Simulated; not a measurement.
## The energy per atom of SnPt (P6_3/mmc)

Wanted: SnPt (P6_3/mmc) at rest, in the settings of the defect cells.

Method: plane-wave PAW DFT, r2SCAN; relaxation of a reference phase for chemical potentials; PAW set soft_1.

## Step 1: Set-up

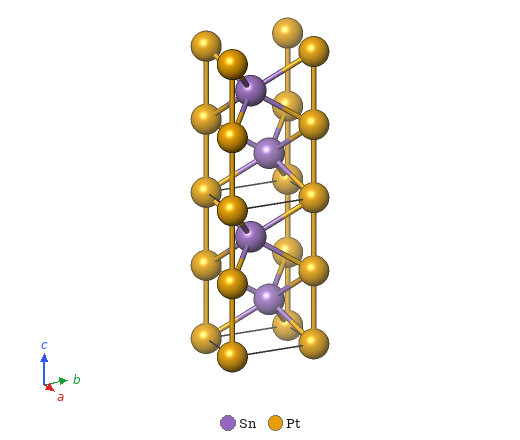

The cell as given, slightly off an axis (tin purple, platinum orange). 1×1×2 cells are drawn. Some periodic images of atoms are drawn too.

## Step 2: Reference phase

Lattice and positions are set free, within the symmetry that the program keeps.

File r2scan/input.yaml:

```yaml
crystal:
  lattice:
    - [4.1440707, 0.0, 0.0]
    - [-2.0720354, 3.5888705, 0.0]
    - [0.0, 0.0, 5.4755782]
  atoms:
    - { symbol: Sn, position: [0.66666667, 0.33333333, 0.75] }
    - { symbol: Sn, position: [0.33333333, 0.66666667, 0.25] }
    - { symbol: Pt, position: [0.0, 0.0, 0.5] }
    - { symbol: Pt, position: [0.0, 0.0, 0.0] }
basis:
  ecutwfc: 500
  xc_grid: 2
hamiltonian:
  xc: r2scan
  pseudopotentials: { kind: paw, paw: { folder: soft_1 } }
kpoints:
  mp_grid: { grid: [11, 11, 7] }
scf:
  occupations: { method: fermi_dirac, width: 0.05 }
  max_iter: 150
output:
  forces: true
  stress: true
relax:
  f_tol: 0.01
  max_steps: 60
  cell: {}
checkpoint:
  write: "../r2scan.run"
  compress: false
  write_wavefunctions: false
  write_every: 100000
```

Launch:

```console
$ dft run input.yaml --threads 4 --pin off --max-ram 6594MiB --backend cpu --events-out ev --progress --plain --runs-dir out
```

Numbers of over 12 decimals in the logs are rounded to 6 here.

The program printed:

```text
[... repeated set-up lines and file paths are left out, and long positions are rounded to six places ...]
Engine: dft, aarch64-unknown-linux-gnu
Pseudopotentials: kind: paw
Pseudopotential: Sn, paw, valence charge 14, recommended cutoff 500 eV (meta_gga), soft_1/Sn.paw
Pseudopotential: Pt, paw, valence charge 18, recommended cutoff 500 eV (meta_gga), soft_1/Pt.paw
Functional definition: r2SCAN
  parameter k0 = 0.174
  parameter k1 = 0.065
  parameter a1 = 4.9479
  exchange = r2scan_x(k0 = k0, k1 = k1, a1 = a1)
  correlation = r2scan_c
Crystal: 4 atoms, lattice volume = 81.436 Å³
Basis set: ecut = 500 eV, 2053 PW (Γ), exchange–correlation on 64×64×80 points (8 copies of the dense FFT grid, shifted against one another)
Bands: 39, of which v1, the nominal top of the filled ones, is band 32 counted from 1 (31 counted from 0)
Symmetry: 24 space group operations
Space group: P63/mmc (ITA 194), of the structure as read, at distance tolerance 4.3e-5 Å
k-points: 64 of 847
Non-local potential: Sn, projectors of the file, l = 0: 2, l = 1: 2, l = 2: 2, l = 3: 1
Non-local potential: Pt, projectors of the file, l = 0: 3, l = 1: 2, l = 2: 2, l = 3: 1
PAW form: soft (Blöchl's): semilocal exchange-correlation on the pseudo side does not see the compensation charge
PAW frozen core: Sn, regenerated for the run's functional (the file was generated under x = pbe(κ = 0.804, μ = 0.219515), c = pbe(β = 0.066725))
PAW frozen core: Pt, regenerated for the run's functional (the file was generated under x = pbe(κ = 0.804, μ = 0.219515), c = pbe(β = 0.066725))
PAW one-centre angular grid: Sn, 590 points (default); XC on 160 Gauss nodes
PAW one-centre angular grid: Pt, 590 points (default); XC on 160 Gauss nodes
Initial density: superposition of atomic densities (chi_scale 0.1, normalization cell, long waves kept (reshape's long-wave potential 0.00 eV rms))
Initial wavefunctions: pseudopotential atomic-orbital guess
Functional: x = r2scan, c = r2scan; τ floored in thin density (d = 2e-4 eV/Å³)
SCF iter   1: F=—  HF=-37157.124946 eV  |F-HF|=—  |Δ(HF+E_count)|=         —  Δρ=7.23e-2  dr2=5.10e0  dr2_τ=2.71e-1  ethr=3.10e-3  ⟨swp⟩=6.4  Hψ=9967  notcnv=0
preconditioner: auto → Kerker (q_TF=auto, 2.621 Å⁻¹)  [metal: Δε(μ)=0.044 eV  Ē_g=16.382 eV  σ=0.050 eV  W_gap=0.21  n_scr=22 (ndim 8)  ℏωp=28.5 eV  f_vac=0.000  D(μ)=1.51/eV (n_scr^D=8)]
SCF iter   2: F=—  HF=-37156.209126 eV  |F-HF|=—  |Δ(HF+E_count)|=   9.16e-1  Δρ=2.25e-2  dr2=2.75e-1  dr2_τ=1.61e-1  ethr=3.10e-3  ⟨swp⟩=2.0  Hψ=4121  notcnv=0  defer=90
SCF iter   3: F=—  HF=-37156.311734 eV  |F-HF|=—  |Δ(HF+E_count)|=   1.03e-1  Δρ=1.02e-2  dr2=4.52e-2  dr2_τ=2.27e-3  ethr=4.29e-4  ⟨swp⟩=2.1  Hψ=3488  notcnv=0  defer=87
SCF iter   4: F=—  HF=-37156.346951 eV  |F-HF|=—  |Δ(HF+E_count)|=   3.52e-2  Δρ=1.82e-3  dr2=5.73e-3  dr2_τ=1.01e-4  ethr=7.06e-5  ⟨swp⟩=2.0  Hψ=3662  notcnv=0  defer=87
SCF iter   5: F=—  HF=-37156.347286 eV  |F-HF|=—  |Δ(HF+E_count)|=   3.35e-4  Δρ=8.95e-4  dr2=6.82e-4  dr2_τ=9.72e-5  ethr=8.95e-6  ⟨swp⟩=2.0  Hψ=3288  notcnv=0  defer=87
SCF iter   6: F=—  HF=-37156.347245 eV  |F-HF|=—  |Δ(HF+E_count)|=   4.08e-5  Δρ=1.32e-4  dr2=2.08e-5  dr2_τ=1.83e-6  ethr=1.07e-6  ⟨swp⟩=2.0  Hψ=3138  notcnv=0  defer=87
SCF iter   7: F=—  HF=-37156.347262 eV  |F-HF|=—  |Δ(HF+E_count)|=   1.70e-5  Δρ=5.03e-5  dr2=3.88e-6  dr2_τ=6.43e-8  ethr=3.26e-8  ⟨swp⟩=2.2  Hψ=3113  notcnv=0  defer=87
SCF iter   8: F=—  HF=-37156.347262 eV  |F-HF|=—  |Δ(HF+E_count)|=   8.03e-8  Δρ=9.68e-6  dr2=1.01e-7  dr2_τ=7.40e-9  ethr=6.07e-9  ⟨swp⟩=2.0  Hψ=3279  notcnv=0  defer=87
SCF iter   9: F=-37156.347262 eV  HF=-37156.347262 eV  |F-HF|=1.10e-8  |Δ(HF+E_count)|=   1.72e-8  Δρ=4.49e-6  dr2=2.26e-8  dr2_τ=1.80e-9  ethr=1.56e-10  ⟨swp⟩=4.0  Hψ=7802  notcnv=0
SCF 1 converged in 9 iterations: F = -37156.347262 eV  dr2 = 2.26e-8
  greatest PAW one-centre occupation: 1.000 electrons in one spin orbital (limit 2), on the Pt atom at site 3 (counted from 0), in its partial waves of l = 0
relax step   1: F+E_penalty+E_count = -37156.34726235 eV  Δ(F+E_penalty+E_count) = +0.000e0 eV  max|allowed force component| = 2.197e-17 eV/Å  Δτ_max = 0.0000 Å  P = -0.435 GPa  Ω = 81.436 Å³  (9 SCF iters, dr2 threshold 1.00e-7 eV, accepted)
[... the SCF cycles and remarks between the steps are left out from here to the last step ...]
relax step   2: F+E_penalty+E_count = -37156.34661206 eV  Δ(F+E_penalty+E_count) = +6.503e-4 eV  max|allowed force component| = 1.850e-17 eV/Å  Δτ_max = 0.0000 Å  P = +0.805 GPa  Ω = 80.712 Å³  energy of the carried Pulay correction = +1.416e-4 eV  (5 SCF iters, dr2 threshold 4.00e-7 eV, rejected (line search))
relax step   3: F+E_penalty+E_count = -37156.34775815 eV  Δ(F+E_penalty+E_count) = -4.958e-4 eV  max|allowed force component| = 2.776e-17 eV/Å  Δτ_max = 0.0000 Å  P = -0.039 GPa  Ω = 81.189 Å³  energy of the carried Pulay correction = +4.810e-5 eV  (8 SCF iters, accepted)
relax step   4: F+E_penalty+E_count = -37156.34777061 eV  Δ(F+E_penalty+E_count) = -1.246e-5 eV  max|allowed force component| = 3.412e-17 eV/Å  Δτ_max = 0.0000 Å  P = +0.034 GPa  Ω = 81.156 Å³  energy of the carried Pulay correction = +5.460e-5 eV  (4 SCF iters, dr2 threshold 2.92e-8 eV, accepted)
relax step   5: F+E_penalty+E_count = -37156.34777233 eV  Δ(F+E_penalty+E_count) = -1.718e-6 eV  max|allowed force component| = 4.337e-17 eV/Å  Δτ_max = 0.0000 Å  P = -0.000 GPa  Ω = 81.172 Å³  energy of the carried Pulay correction = +5.141e-5 eV  (3 SCF iters, dr2 threshold 1.45e-8 eV, accepted)
Initial wavefunctions: pseudopotential atomic-orbital guess (no wavefunctions were taken with the density)
iter 1 solved again at ethr=2.50e-8 eV; its pass at ethr=3.10e-3 eV (dr2=1.60e-5 eV) is discarded
SCF iter   1: F=—  HF=-37156.347717 eV  |F-HF|=—  |Δ(HF+E_count)|=         —  Δρ=7.32e-6  dr2=1.63e-8  dr2_τ=3.82e-8  ethr=2.50e-8  ⟨swp⟩=4.2  Hψ=17705  notcnv=0
SCF iter   2: F=—  HF=-37156.347721 eV  |F-HF|=—  |Δ(HF+E_count)|=   4.28e-6  Δρ=1.37e-6  dr2=1.65e-9  dr2_τ=2.04e-10  ethr=2.55e-11  ⟨swp⟩=2.2  Hψ=4530  notcnv=0
SCF iter   3: F=—  HF=-37156.347721 eV  |F-HF|=—  |Δ(HF+E_count)|=  5.09e-11  Δρ=7.57e-7  dr2=5.37e-10  dr2_τ=1.31e-10  ethr=2.58e-12  ⟨swp⟩=2.0  Hψ=4411  notcnv=0
SCF iter   4: F=-37156.347721 eV  HF=-37156.347721 eV  |F-HF|=7.28e-12  |Δ(HF+E_count)|=  4.37e-11  Δρ=2.26e-7  dr2=3.44e-11  dr2_τ=3.78e-12  ethr=1.00e-12  ⟨swp⟩=3.9  Hψ=10192  notcnv=0
SCF 6 converged in 4 iterations: F = -37156.347721 eV  dr2 = 3.44e-11
relax step   6: F+E_penalty+E_count = -37156.34772106 eV  Δ(F+E_penalty+E_count) = +5.126e-5 eV  max|allowed force component| = 3.903e-17 eV/Å  Δτ_max = 0.0000 Å  P = -0.000 GPa  Ω = 81.172 Å³  stress off target by 4.37e-4 GPa  SCF on the basis re-selected at this cell (its energy is not comparable with the rows above)  (4 SCF iters)
basis re-selected at this cell: Δ(F+E_penalty+E_count) = +5.126e-5 eV, ΔP = -0.000 GPa vs the last step (what re-selecting the basis moved, of the pressure what is left beyond the Pulay correction that the steps carried, after the strain that the cell walked [...]
SCF converged after 4 iterations
Free energy (F): -37156.347721 eV
Harris-Foulkes:  -37156.347721 eV  (|F-HF|=7.28e-12)
Internal energy: -37156.336596 eV  (E = F + TS)
E sigma→0 (E₀):  -37156.342158 eV
Entropy (-TS):   -0.011125 eV (-2.781 meV/atom)
Fermi energy:    15.918455 eV
--- Per-component energies (eV) ---
  E_band       = -607.174834
  E_kinetic    = 1533.970092
  E_local      = -5786.780847  (includes V_loc(G=0)·N_el)
  E_nonlocal   = 699.560641
  E_hartree    = 2501.671268
  E_xc         = -672.487390
  E_vxc        = -773.337796  (∫ρ·V_xc dr)
  E_paw        = -27812.788888  (= ΣΔE_a)
  E_vpaw       = -1335.423955  (= ΣTr[D̂ρ^β])
  E_aug_tail   = 0.001777  (compensation charges beyond the density's cutoff)
  E_vtau       = 51.492880  (kinetic-family band-sum trace: ∫τ·v_τ [+ j·A + Jᵃ·Aᵃ] dr)
  E_ewald      = -7620.490658
  E_core_change = 1.007408  (= ΣΔE_core)
  E_smearing   = -0.011125  (= −TS)
  E_closure    = 0.000000  (closes the sum)
  Σ components = -37156.347721   (vs F -37156.347721, Δ=0.00e0)
--- Forces (eV/Å), atoms counted from 1 ---
  atom   1  Sn     0.00000000     0.00000000     0.00000000
  atom   2  Sn    -0.00000000    -0.00000000    -0.00000000
  atom   3  Pt    -0.00000000    -0.00000000     0.00000000
  atom   4  Pt     0.00000000    -0.00000000     0.00000000
  max |Σ_I F_I| component: 4.63e-18 eV/Å
--- Stress (GPa, compression-positive) ---
       -0.000437      -0.000000       0.000000
       -0.000000      -0.000437       0.000000
        0.000000       0.000000      -0.000122
  P = ⅓ Tr σ = -0.0003 GPa (-0.003 kbar)
--- Relaxed structure (5 steps of the walk, 4 accepted, 1 SCFs on fresh bases) ---
  F+E_penalty+E_count = -37156.34772106 eV   max|allowed force component| = 3.903e-17 eV/Å   (the final SCF, on the basis selected at the relaxed cell)
  cell:  # Å, volume = 81.1723 Å³
    - [4.136887, 2.8817470517537128e-8, 0]
    - [-2.068443, 3.582649, 0]
    - [0, 0, 5.476837]
  atoms:
    - { symbol: Sn, position: [0.666667, 0.333333, 0.75] }
    - { symbol: Sn, position: [0.333333, 0.666667, 0.25] }
    - { symbol: Pt, position: [0, 0, 0.5] }
    - { symbol: Pt, position: [0, 0, 0] }
```

Run time: 29 s. Hardware: 4 threads of Arm Neoverse V1, shared host; peak memory 0.56 GiB.

The steps of the relaxation:

```tsv
step	energy less that of the first step (eV)	largest force component (eV/Å)	pressure (GPa)	volume (Å³)
1	0.0000	0.0000	-0.43	81.44
2	0.0007	0.0000	0.80	80.71
3	-0.0005	0.0000	-0.04	81.19
4	-0.0005	0.0000	0.03	81.16
5	-0.0005	0.0000	0.00	81.17
6*	-0.0005	0.0000	0.00	81.17
```

Relaxation steps marked * repeat the geometry before them on a plane-wave basis chosen anew for their cell, so energy and pressure can jump there. Relaxation step 2 was tried and not accepted.

Forces are held to the 24 operations that the run works with; a distortion that breaks them can't arise in this run.

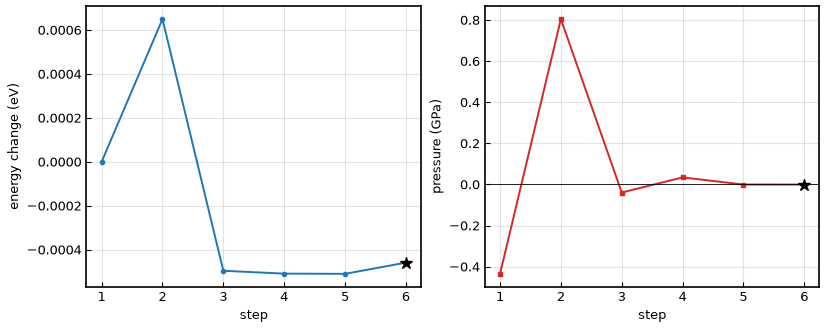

Energy and pressure along the relaxation. Stars mark steps on a basis chosen anew.

```tsv
conventional cell, symmetrised	before	after	change
a (Å)	4.144	4.137	-0.2 %
b (Å)	4.144	4.137	-0.2 %
c (Å)	5.476	5.477	+0.0 %
volume (Å³/atom)	20.36	20.29	-0.3 %
```

Final coordinates:

```xyz
4
Lattice="4.1369 0.0000 0.0000 -2.0684 3.5826 0.0000 0.0000 0.0000 5.4768" Properties=species:S:1:pos:R:3 pbc="T T T"
Sn    2.0684    1.1942    4.1076
Sn    0.0000    2.3884    1.3692
Pt    0.0000    0.0000    2.7384
Pt    0.0000    0.0000    0.0000
```

This step gave:

```yaml
energy_per_atom_on_the_program_s_zero: -9289.0855 eV
```

## Step 3: Outcome

* formation energy from Sn (alpha-Sn (diamond)) and Pt (fcc): -0.606 eV/atom
* volume per atom, start and end: 20.36 and 20.29 Å³
* cell vectors at the end, lengths: 4.137, 4.137, 5.477 Å

The cell shrank by 0.3 % in volume. The energy per atom is on the program's own zero and has a meaning only in differences between runs alike.

[Logs are printed without paths, hosts, clocks, repeated set-up lines and the standing remarks that a program may print on its own settings, such as how far it seeks lower states.]

[Elemental Th, Pa, Ac and Ra were run at their measured lattice, without relaxation.]

[Hosts, paths, dates, database ids (printed as entryN), source tags and the programs' standing remarks are cut or masked in the printed files.]
